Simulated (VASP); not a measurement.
# The band structure of InSb, by element

InSb (space group F4̄3m, No. 216), a = 6.647 Å. An LDA calculation by VASP (10 × 10 × 10 k-points). The size of the dots shows how much of each state lies on each element, as shares of the weight projected on atoms.

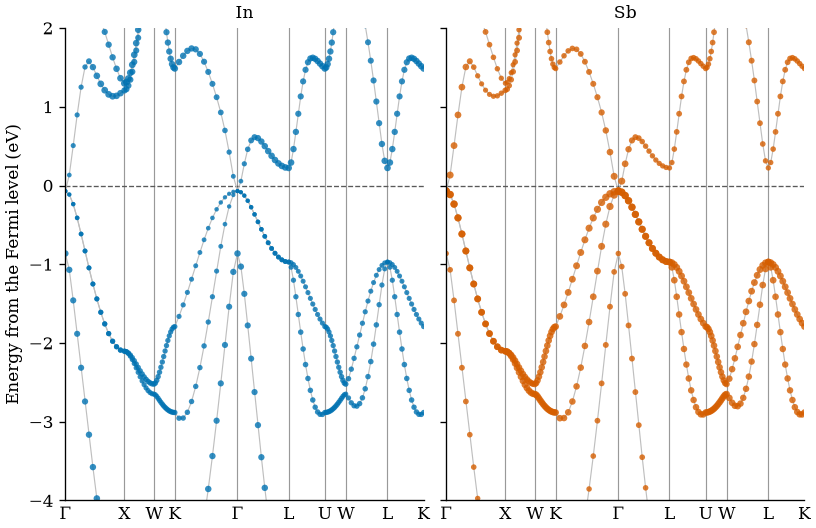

Within 0.3 eV of the Fermi level the states on these lines have 67 % of their weight on Sb and 33 % on In. The run leaves out spin–orbit coupling, which for Sb and In splits and shifts bands noticeably.

Run time: 61 s on 2 MPI ranks of AMD EPYC 7R43 (Zen 3), shared host (VASP, SCF and bands, LDA, InSb, 2 atoms, k-mesh 10×10×10, cutoff 400 eV).
